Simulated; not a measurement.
Below: the site moment of EuAs2Rh2, space group I4/mmm.

Computed with an electronic-structure code: PBEsol with U = 6 eV on Eu f; plane-wave spin-polarised DFT, collinear, default PAW files, self-consistent single point. Settings: cutoff 420 eV, 7×14×14 k-mesh, Fermi-Dirac occupations, smearing width 0.15 eV, search for lower states off, initial order antiferro q=(1/2,1/2,1/2) +-, supercell matrix ([2, 0, 0], [1, 1, 0], [1, 0, 1]), start orbitals atoms, PAW set soft 2, starting moments 7 -7 0 0 0 0 0 0 0 0 μB. The program's warnings: filled band counts differ across k points. Functional: PBEsol with U = 6 eV on Eu f. The state is antiferromagnetic and need not be the lowest. The cell is a database entry; whether it is the phase that this substance takes at low temperature was not checked, so the results belong to this structure alone. The program's own search for lower states was off in the run that this rests on. The 4f shell is half filled, so it carries no orbital moment to first order.

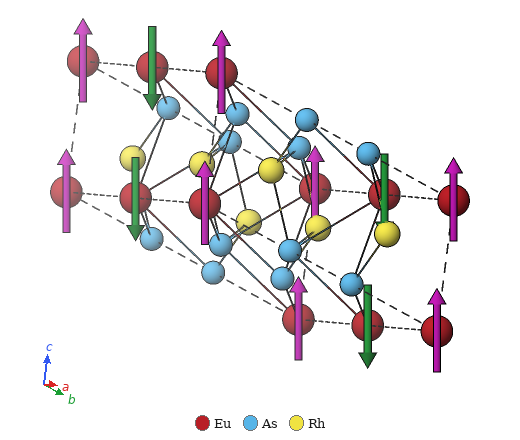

Site moment as arrows, the longest 6.93 μB. Up and down stand for the sign. Arrows give size and sign along the axis of quantisation, drawn up and down the page. The two directions have two colours. Bonds to atoms that aren't drawn are left out. Some periodic images of atoms are drawn too.

Q: What are the main numbers here, and why do they look so?

Of the site moment by atom, the largest in size is 6.93 μB, on Eu1. By Hund's rule a half-filled 4f shell holds seven parallel spins, so Eu carries about 7 μB. Opposed moments of equal size cancel, so the cell has no net moment. Symmetry leaves 3 kinds of site among the 10 atoms, and equivalent atoms carry values of equal size.

Site moment by atom:

```tsv
atom	site moment (μB)
Eu1	6.93
Eu2	-6.93
As3	0.01
As4	-0.01
As5	0.01
As6	-0.01
Rh7	0.00
Rh8	0.00
Rh9	0.00
Rh10	0.00
```

The run (SCF, PBEsol+U, spin-polarised, EuAs2Rh2, 10 atoms, k-mesh 7×14×14, cutoff 420 eV) took 72 s on 8 threads of Arm Neoverse V2, shared host.

[Logs and program files are shortened in this print: banners, set-up blocks, solver, clock and traceback lines can be left out without a mark of their own.]

[Logs are printed without paths, hosts, clocks, repeated set-up lines and the standing remarks that a program may print on its own settings, such as how far it seeks lower states.]

[Hosts, paths, dates, database ids (printed as entryN), source tags and the programs' standing remarks are cut or masked in the printed files.]

[Where a cell is said to come from a database of computed structures, the database is the Materials Project.]
